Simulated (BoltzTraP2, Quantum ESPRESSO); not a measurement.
# ZnS: band edges, effective masses and transport, part 3 of 4

How do electrons and holes move in ZnS? Find the band edges, their curvature and the transport coefficients against doping.

Quantum ESPRESSO 7.5; DFT PBEsol, scalar-relativistic, plane waves, PseudoDojo norm-conserving pseudopotentials.

So far, gap on the ground-state mesh (eV): step 2 (a first look on a coarse mesh) 1.97; step 3 (ground state) 1.98.

The database entry behind the starting cell differs from later determinations by our own check (about 0.1 % short), so it need not match the best structure at ambient conditions.

## (4) Band mesh and path

Transport needs the bands over the whole zone. They are solved at fixed density on 22×22×22 points, with empty bands.

nscf.in reads:

```
&control
  verbosity = 'high'
   calculation = 'nscf'
   prefix = 'x'
   outdir = './tmp'
   pseudo_dir = './pseudo'
/
&system
  nbnd = 21
   ibrav = 0
   nat = 2
   ntyp = 2
   ecutwfc = 84.0
   occupations = 'fixed'
/
&electrons
  diago_full_acc = .true.
  diago_thr_init = 1.0d-9
   conv_thr = 1.0d-12
   mixing_beta = 0.7
   electron_maxstep = 100
/
ATOMIC_SPECIES
 Zn     65.3800  Zn.upf
 S      32.0600  S.upf
CELL_PARAMETERS angstrom
     0.000000000    2.702000000    2.702000000
     2.702000000    0.000000000    2.702000000
     2.702000000    2.702000000    0.000000000
ATOMIC_POSITIONS crystal
 Zn     0.750000000   0.750000000   0.750000000
 S      0.000000000   0.000000000   0.000000000
K_POINTS automatic
 22 22 22 0 0 0
```

Command:

```
$ OMP_NUM_THREADS=1 mpirun -n 8 pw.x -nk 8 -in nscf.in > nscf.out
```

Log:

```text
[banner, memory and clock lines left out]
Program PWSCF v.7.5

     Atomic positions and unit cell read from directory:
     ./tmp/x.save/

     Message from routine setup:
     using ibrav=0 with symmetry is DISCOURAGED, use correct ibrav instead

     G-vector sticks info

     bravais-lattice index     =            0
     lattice parameter (alat)  =       7.2210  a.u.
     unit-cell volume          =     266.2457 (a.u.)^3
     number of atoms/cell      =            2
     number of atomic types    =            2
     number of electrons       =        26.00
     number of Kohn-Sham states=           21
     kinetic-energy cutoff     =      84.0000  Ry
     charge density cutoff     =     336.0000  Ry
     Exchange-correlation= PBESOL
                           (   1   4  10   8   0   0   0)

     celldm(1)=   7.221031  celldm(2)=   0.000000  celldm(3)=   0.000000
     celldm(4)=   0.000000  celldm(5)=   0.000000  celldm(6)=   0.000000

     crystal axes: (cart. coord. in units of alat)
               a(1) = (   0.000000   0.707107   0.707107 )
               a(2) = (   0.707107   0.000000   0.707107 )
               a(3) = (   0.707107   0.707107   0.000000 )

     reciprocal axes: (cart. coord. in units 2 pi/alat)
               b(1) = ( -0.707107  0.707107  0.707107 )
               b(2) = (  0.707107 -0.707107  0.707107 )
               b(3) = (  0.707107  0.707107 -0.707107 )

     PseudoPot. # 1 for Zn read from file:
     ./pseudo/Zn.upf
     Pseudo is Norm-conserving + core correction, Zval = 20.0
     Using radial grid of 1312 points,  6 beta functions with:
                l(1) =   0
                l(2) =   0
                l(3) =   1
                l(4) =   1
                l(5) =   2
                l(6) =   2

     PseudoPot. # 2 for S  read from file:
     ./pseudo/S.upf
     Pseudo is Norm-conserving + core correction, Zval =  6.0
     Using radial grid of 1146 points,  6 beta functions with:
                l(1) =   0
                l(2) =   0
                l(3) =   1
                l(4) =   1
                l(5) =   2
                l(6) =   2

     atomic species   valence    mass     pseudopotential
     Zn               20.00    65.38000     Zn( 1.00)
     S                 6.00    32.06000     S ( 1.00)

     24 Sym. Ops. (no inversion) found

   Cartesian axes

     site n.     atom                  positions (alat units)
         1        Zn     tau(   1) = (   1.0606602   1.0606602   1.0606602  )
         2        S      tau(   2) = (   0.0000000   0.0000000   0.0000000  )

   Crystallographic axes

     site n.     atom                  positions (cryst. coord.)
         1        Zn     tau(   1) = (  0.7500000  0.7500000  0.7500000  )
         2        S      tau(   2) = (  0.0000000  0.0000000  0.0000000  )

     number of k points=   328
                       cart. coord. in units 2pi/alat
        k(    1) = (   0.0000000   0.0000000   0.0000000), wk =   0.0001878
        k(    2) = (   0.0321412   0.0321412  -0.0321412), wk =   0.0015026
        k(    3) = (   0.0642824   0.0642824  -0.0642824), wk =   0.0015026
        k(    4) = (   0.0964237   0.0964237  -0.0964237), wk =   0.0015026
        k(    5) = (   0.1285649   0.1285649  -0.1285649), wk =   0.0015026
        k(    6) = (   0.1607061   0.1607061  -0.1607061), wk =   0.0015026
        [...]

                       cryst. coord.
        k(    1) = (   0.0000000   0.0000000   0.0000000), wk =   0.0001878
        k(    2) = (   0.0000000   0.0000000   0.0454545), wk =   0.0015026
        k(    3) = (   0.0000000   0.0000000   0.0909091), wk =   0.0015026
        k(    4) = (  -0.0000000  -0.0000000   0.1363636), wk =   0.0015026
        k(    5) = (   0.0000000   0.0000000   0.1818182), wk =   0.0015026
        k(    6) = (  -0.0000000  -0.0000000   0.2272727), wk =   0.0015026
        [...]

     Dense  grid:    27581 G-vectors     FFT dimensions: (  45,  45,  45)

     Dynamical RAM for                 wfc:       1.11 MB

     Dynamical RAM for     wfc (w. buffer):       1.11 MB

     Dynamical RAM for           str. fact:       0.84 MB

     Dynamical RAM for           local pot:       0.00 MB

     Dynamical RAM for          nlocal pot:       1.90 MB

     Dynamical RAM for                qrad:       2.94 MB

     Dynamical RAM for          rho,v,vnew:       3.35 MB

     Dynamical RAM for           G-vectors:       1.79 MB

     Dynamical RAM for          h,s,v(r/c):       0.08 MB

     Dynamical RAM for          <psi|beta>:       0.01 MB

     Dynamical RAM for                 psi:       2.22 MB

     Dynamical RAM for                hpsi:       2.22 MB

     Dynamical RAM for      wfcinit/wfcrot:       2.23 MB

     The potential is recalculated from file :
     ./tmp/x.save/charge-density

     Starting wfcs are   14 randomized atomic wfcs +    7 random wfcs

     Band Structure Calculation
     Davidson diagonalization with overlap

     Computing kpt #:     1  of    41 on this pool

     Computing kpt #:     2  of    41 on this pool

     Computing kpt #:     3  of    41 on this pool

     Computing kpt #:     4  of    41 on this pool

     Computing kpt #:     5  of    41 on this pool

     Computing kpt #:     6  of    41 on this pool

     Computing kpt #:     7  of    41 on this pool

     Computing kpt #:     8  of    41 on this pool

     Computing kpt #:     9  of    41 on this pool

     Computing kpt #:    10  of    41 on this pool

     Computing kpt #:    11  of    41 on this pool

     Computing kpt #:    12  of    41 on this pool

     Computing kpt #:    13  of    41 on this pool

     Computing kpt #:    14  of    41 on this pool

     Computing kpt #:    15  of    41 on this pool

     Computing kpt #:    16  of    41 on this pool

[...]
Computing kpt #:    34  of    41 on this pool

     Computing kpt #:    35  of    41 on this pool

     Computing kpt #:    36  of    41 on this pool

     Computing kpt #:    37  of    41 on this pool

     Computing kpt #:    38  of    41 on this pool

     Computing kpt #:    39  of    41 on this pool

     Computing kpt #:    40  of    41 on this pool

     Computing kpt #:    41  of    41 on this pool

     ethr =  1.00E-09,  avg # of iterations = 26.3

     End of band structure calculation

          k = 0.0000 0.0000 0.0000 (  3479 PWs)   bands (ev):

  -117.3866 -71.7068 -71.7068 -71.7068  -5.9436   0.8383   0.8383   0.8383
     1.3359   1.3359   7.2062   7.2062   7.2062   9.1818  13.4878  13.4878
    13.4878  18.7783  18.7783  18.8647  21.5692

          k = 0.0321 0.0321-0.0321 (  3485 PWs)   bands (ev):

  -117.3866 -71.7068 -71.7068 -71.7068  -5.9275   0.8378   0.8413   0.8413
     1.3355   1.3355   6.9950   7.1849   7.1849   9.3579  13.4575  13.5257
    13.5257  18.6606  18.6606  19.0062  21.4064

          k = 0.0643 0.0643-0.0643 (  3473 PWs)   bands (ev):

  -117.3866 -71.7069 -71.7068 -71.7068  -5.8800   0.8372   0.8498   0.8498
     1.3347   1.3347   6.5068   7.1239   7.1239   9.7326  13.3993  13.6316
    13.6316  18.3971  18.3971  19.3732  21.0799

          k = 0.0964 0.0964-0.0964 (  3476 PWs)   bands (ev):

  -117.3866 -71.7069 -71.7068 -71.7068  -5.8034   0.8387   0.8630   0.8630
     1.3340   1.3340   5.9100   7.0312   7.0312  10.1127  13.3910  13.7823
    13.7823  18.1292  18.1292  19.7085  20.9620

     [... levels at further points cut ...]
          k =-0.7071 0.3214-0.0000 (  3432 PWs)   bands (ev):

  -117.3866 -71.7070 -71.7070 -71.7069  -4.6752   0.9627   1.1206   1.2629
     1.3110   1.7367   2.5750   4.4221   4.4618  12.6663  13.1093  15.0573
    15.3353  19.5181  20.8478  21.8401  22.1102

     highest occupied, lowest unoccupied level (ev):     7.2062    9.1818

     XML data file, pseudopotentials, collected wavefunctions
```

It took 26 s on 8 MPI ranks of Arm Neoverse V2, shared host; peak memory 0.08 GiB.

This step gave:

| Quantity | Value |
| --- | --- |
| gap on the band mesh | 1.976 eV |

## (5) Curvature at the band edges

The curvature is taken from levels at small steps around each extremum, in 13 directions and at two step lengths.

bands.in, as its differences from nscf.in of step 4:

```diff
@@ -2,3 +2,3 @@
   verbosity = 'high'
-   calculation = 'nscf'
+   calculation = 'bands'
    prefix = 'x'
@@ -32,3 +32,12 @@
  S      0.000000000   0.000000000   0.000000000
-K_POINTS automatic
- 22 22 22 0 0 0
+K_POINTS crystal
+ 106
+   0.000000000  0.000000000  0.000000000 1
+   0.000000000  0.003440293  0.003440293 1
+   0.003440293  0.000000000  0.003440293 1
+   0.003440293  0.003440293  0.000000000 1
+   0.002432655  0.002432655  0.004865309 1
+  -0.002432655  0.002432655  0.000000000 1
+   0.002432655  0.004865309  0.002432655 1
+  -0.002432655  0.000000000  0.002432655 1
+      [... 98 more points cut here ...]
```

Command:

```
$ OMP_NUM_THREADS=1 mpirun -n 8 pw.x -nk 8 -in bands.in > bands.out
```

Log:

```text
[banner, memory and clock lines left out]
Program PWSCF v.7.5

     Atomic positions and unit cell read from directory:
     ./tmp/x.save/

     Message from routine setup:
     using ibrav=0 with symmetry is DISCOURAGED, use correct ibrav instead

     G-vector sticks info

     bravais-lattice index     =            0
     lattice parameter (alat)  =       7.2210  a.u.
     unit-cell volume          =     266.2457 (a.u.)^3
     number of atoms/cell      =            2
     number of atomic types    =            2
     number of electrons       =        26.00
     number of Kohn-Sham states=           21
     kinetic-energy cutoff     =      84.0000  Ry
     charge density cutoff     =     336.0000  Ry
     Exchange-correlation= PBESOL
                           (   1   4  10   8   0   0   0)

     celldm(1)=   7.221031  celldm(2)=   0.000000  celldm(3)=   0.000000
     celldm(4)=   0.000000  celldm(5)=   0.000000  celldm(6)=   0.000000

     crystal axes: (cart. coord. in units of alat)
               a(1) = (   0.000000   0.707107   0.707107 )
               a(2) = (   0.707107   0.000000   0.707107 )
               a(3) = (   0.707107   0.707107   0.000000 )

     reciprocal axes: (cart. coord. in units 2 pi/alat)
               b(1) = ( -0.707107  0.707107  0.707107 )
               b(2) = (  0.707107 -0.707107  0.707107 )
               b(3) = (  0.707107  0.707107 -0.707107 )

     PseudoPot. # 1 for Zn read from file:
     ./pseudo/Zn.upf
     Pseudo is Norm-conserving + core correction, Zval = 20.0
     Using radial grid of 1312 points,  6 beta functions with:
                l(1) =   0
                l(2) =   0
                l(3) =   1
                l(4) =   1
                l(5) =   2
                l(6) =   2

     PseudoPot. # 2 for S  read from file:
     ./pseudo/S.upf
     Pseudo is Norm-conserving + core correction, Zval =  6.0
     Using radial grid of 1146 points,  6 beta functions with:
                l(1) =   0
                l(2) =   0
                l(3) =   1
                l(4) =   1
                l(5) =   2
                l(6) =   2

     atomic species   valence    mass     pseudopotential
     Zn               20.00    65.38000     Zn( 1.00)
     S                 6.00    32.06000     S ( 1.00)

     24 Sym. Ops. (no inversion) found

   Cartesian axes

     site n.     atom                  positions (alat units)
         1        Zn     tau(   1) = (   1.0606602   1.0606602   1.0606602  )
         2        S      tau(   2) = (   0.0000000   0.0000000   0.0000000  )

   Crystallographic axes

     site n.     atom                  positions (cryst. coord.)
         1        Zn     tau(   1) = (  0.7500000  0.7500000  0.7500000  )
         2        S      tau(   2) = (  0.0000000  0.0000000  0.0000000  )

     number of k points=   106
                       cart. coord. in units 2pi/alat
        k(    1) = (   0.0000000   0.0000000   0.0000000), wk =   0.0188679
        k(    2) = (   0.0048653  -0.0000000   0.0000000), wk =   0.0188679
        k(    3) = (  -0.0000000   0.0048653   0.0000000), wk =   0.0188679
        k(    4) = (   0.0000000  -0.0000000   0.0048653), wk =   0.0188679
        k(    5) = (   0.0034403   0.0034403   0.0000000), wk =   0.0188679
        k(    6) = (   0.0034403  -0.0034403   0.0000000), wk =   0.0188679
        [...]

                       cryst. coord.
        k(    1) = (   0.0000000   0.0000000   0.0000000), wk =   0.0188679
        k(    2) = (   0.0000000   0.0034403   0.0034403), wk =   0.0188679
        k(    3) = (   0.0034403   0.0000000   0.0034403), wk =   0.0188679
        k(    4) = (   0.0034403   0.0034403   0.0000000), wk =   0.0188679
        k(    5) = (   0.0024327   0.0024327   0.0048653), wk =   0.0188679
        k(    6) = (  -0.0024327   0.0024327  -0.0000000), wk =   0.0188679
        [...]

     Dense  grid:    27581 G-vectors     FFT dimensions: (  45,  45,  45)

     Dynamical RAM for                 wfc:       1.11 MB

     Dynamical RAM for     wfc (w. buffer):       1.11 MB

     Dynamical RAM for           str. fact:       0.84 MB

     Dynamical RAM for           local pot:       0.00 MB

     Dynamical RAM for          nlocal pot:       1.90 MB

     Dynamical RAM for                qrad:       2.94 MB

     Dynamical RAM for          rho,v,vnew:       3.35 MB

     Dynamical RAM for           G-vectors:       1.79 MB

     Dynamical RAM for          h,s,v(r/c):       0.08 MB

     Dynamical RAM for          <psi|beta>:       0.01 MB

     Dynamical RAM for                 psi:       2.22 MB

     Dynamical RAM for                hpsi:       2.22 MB

     Dynamical RAM for      wfcinit/wfcrot:       2.23 MB

     The potential is recalculated from file :
     ./tmp/x.save/charge-density

     Starting wfcs are   14 randomized atomic wfcs +    7 random wfcs

     Band Structure Calculation
     Davidson diagonalization with overlap

     Computing kpt #:     1  of    14 on this pool

     Computing kpt #:     2  of    14 on this pool

     Computing kpt #:     3  of    14 on this pool

     Computing kpt #:     4  of    14 on this pool

     Computing kpt #:     5  of    14 on this pool

     Computing kpt #:     6  of    14 on this pool

     Computing kpt #:     7  of    14 on this pool

     Computing kpt #:     8  of    14 on this pool

     Computing kpt #:     9  of    14 on this pool

     Computing kpt #:    10  of    14 on this pool

     Computing kpt #:    11  of    14 on this pool

     Computing kpt #:    12  of    14 on this pool

     Computing kpt #:    13  of    14 on this pool

     Computing kpt #:    14  of    14 on this pool

     ethr =  1.00E-09,  avg # of iterations = 38.4

     End of band structure calculation

          k = 0.0000 0.0000 0.0000 (  3479 PWs)   bands (ev):

  -117.3866 -71.7068 -71.7068 -71.7068  -5.9436   0.8383   0.8383   0.8383
     1.3359   1.3359   7.2062   7.2062   7.2062   9.1818  13.4878  13.4878
    13.4878  18.7783  18.7783  18.8647  21.5692

          k = 0.0049-0.0000 0.0000 (  3479 PWs)   bands (ev):

  -117.3866 -71.7068 -71.7068 -71.7068  -5.9435   0.8383   0.8383   0.8383
     1.3358   1.3359   7.2048   7.2058   7.2058   9.1834  13.4871  13.4883
    13.4883  18.7762  18.7784  18.8658  21.5696

          k =-0.0000 0.0049 0.0000 (  3479 PWs)   bands (ev):

  -117.3866 -71.7068 -71.7068 -71.7068  -5.9435   0.8383   0.8383   0.8383
     1.3358   1.3359   7.2048   7.2058   7.2058   9.1834  13.4871  13.4883
    13.4883  18.7762  18.7784  18.8658  21.5696

          k = 0.0000-0.0000 0.0049 (  3479 PWs)   bands (ev):

  -117.3866 -71.7068 -71.7068 -71.7068  -5.9435   0.8383   0.8383   0.8383
     1.3358   1.3359   7.2048   7.2058   7.2058   9.1834  13.4871  13.4883
    13.4883  18.7762  18.7784  18.8658  21.5696

     [... levels at further points cut ...]
          k = 0.0105-0.0105-0.0105 (  3479 PWs)   bands (ev):

  -117.3866 -71.7068 -71.7068 -71.7068  -5.9419   0.8382   0.8386   0.8386
     1.3358   1.3358   7.1815   7.2038   7.2038   9.2028  13.4843  13.4919
    13.4919  18.7646  18.7646  18.8803  21.5499

     XML data file, pseudopotentials, collected wavefunctions
```

Elapsed: 8.8 s, on 8 MPI ranks; peak memory 0.09 GiB; 70 s of CPU time.

This step gave:

```yaml
gap: 1.976 eV
least_direct_gap_at_the_extrema: 1.976 eV
```

Principal masses from central differences at 0.008 and 0.03 1/Å; none where several bands meet, where no mass tensor could be fitted or where the gap at the point is too small for a parabola; 0.04 and 0.08 1/Å away from Γ, where the plane-wave count jumps with k. Band extrema:

```tsv
band	point	k1	k2	k3	valleys in the zone	degeneracy	E - E_VBM (eV)	direct gap there (eV)	m1 (m_e)	m2 (m_e)	m3 (m_e)	DOS mass of one valley (m_e)	conductivity mass (m_e)	non-parabolicity (1/eV)
conduction	Γ	0	0	0	1	1	1.976	1.976	0.162	0.162	0.162	0.162	0.162	-
valence	Γ	0	0	0	1	3	0	1.976	-	-	-	-	-	-
```

Cartesian directions of the cell. Directional masses, by row:

```tsv
band	point	branch from the edge	offset from the edge (eV)	m along 100 (m_e)	m along 010 (m_e)	m along 001 (m_e)	m along 110 (m_e)	m along 101 (m_e)	m along 011 (m_e)	m along 111 (m_e)
conduction	Γ	1	0	0.162	0.162	0.162	0.162	0.162	0.162	0.162
valence	Γ	1	0	0.686	0.686	0.686	3.53	3.53	3.53	1.48
valence	Γ	2	0	0.686	0.686	0.686	0.686	0.686	0.686	1.48
valence	Γ	3	0	0.176	0.176	0.176	0.146	0.146	0.146	0.138
```

The band alignment (eV, zero at the valence-band maximum):

```tsv
	energy (eV)
conduction Γ	1.98
valence Γ	0.00
valence Γ	0.00
valence Γ	0.00
```

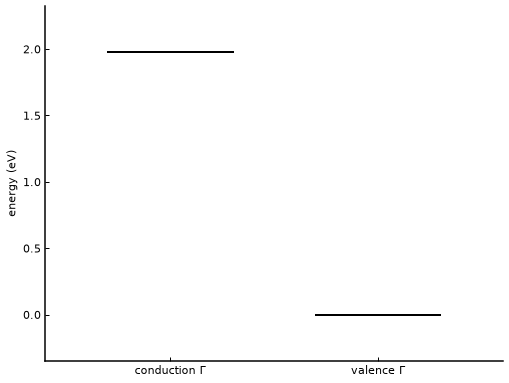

Band alignment.

The refined gap is 1.976 eV, within a few meV of the value on the ground-state mesh. The valence top is threefold here, which spin–orbit coupling would split.

(Continued in part 4 of 4.)

[Launcher and loader lines and one remark on files are left out of these logs.]

[Logs are printed without paths, hosts, clocks, repeated set-up lines and the standing remarks that a program may print on its own settings, such as how far it seeks lower states.]

[Hosts, paths, dates, database ids (printed as entryN), source tags and the programs' standing remarks are cut or masked in the printed files.]
